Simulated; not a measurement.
# Ca₂Pb seen along its three axes

Ca₂Pb in the orthorhombic space group Pnma, a = 7.212 Å, b = 5.320 Å and c = 9.461 Å. This is the relaxed structure, by PBE with D3(BJ) dispersion.

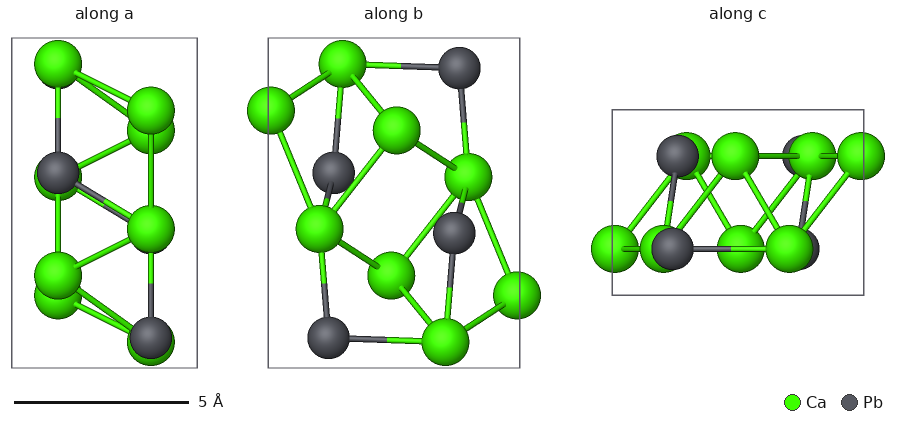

All three outlines are rectangles: b and c (5.32 by 9.46 Å) down a, a and c (7.21 by 9.46 Å) down b and a and b (7.21 by 5.32 Å) down c.

The run says nothing on whether this crystal structure is the stable one.

Cost of the run (cell relaxation, PBE+D3(BJ), Ca2Pb, 12 atoms, k-mesh 4×6×4, cutoff 420 eV): 2 min of wall time on 4 threads of Arm Neoverse V2, shared host.
